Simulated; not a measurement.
# Phonons of BePd

BePd, cubic, space group Pm3̄m (No. 221), a = 2.798 Å. The plot shows phonons computed with PBEsol by density-functional perturbation theory on 4 × 4 × 4 wavevectors (a plane-wave cutoff of 420 eV and 16 × 16 × 16 k-points), at the computed lattice constants.

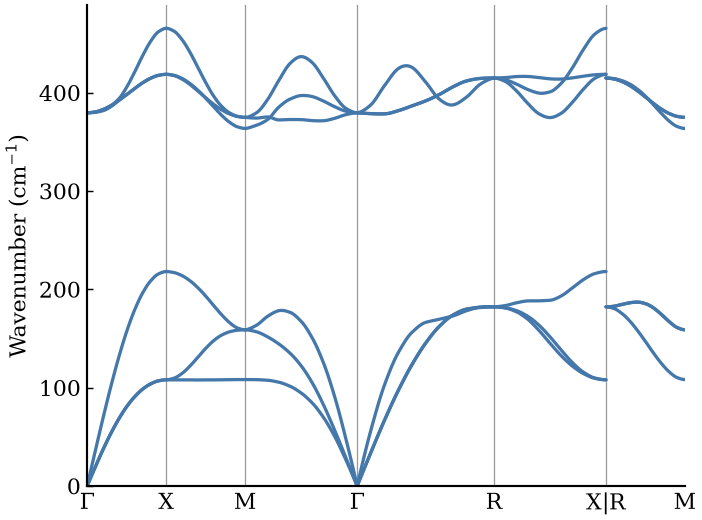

**What do the slopes of the acoustic branches at Γ tell?** The slopes of the acoustic branches next to Γ give speeds of sound towards X of 3.2 km/s for the two transverse waves and 5.8 km/s for the longitudinal one.

**Which of the acoustic branches coincide along a line from Γ?** Along Γ–X, for example, the two lowest branches coincide: they are the transverse acoustic pair, which reaches 108 cm⁻¹ at X.

**What is the widest gap in the spectrum on these lines?** It runs from 218 to 364 cm⁻¹, with three branches below it.

**What is the highest frequency on the path, in cm⁻¹ and in THz?** 466 cm⁻¹, which is 13.96 THz.

Cost of the run (DFPT phonons, PBEsol, BePd, 2 atoms, k-mesh 16×16×16, cutoff 420 eV, q-mesh 4×4×4): 4.2 min of wall time on 4 threads of Arm Neoverse V1, shared host.
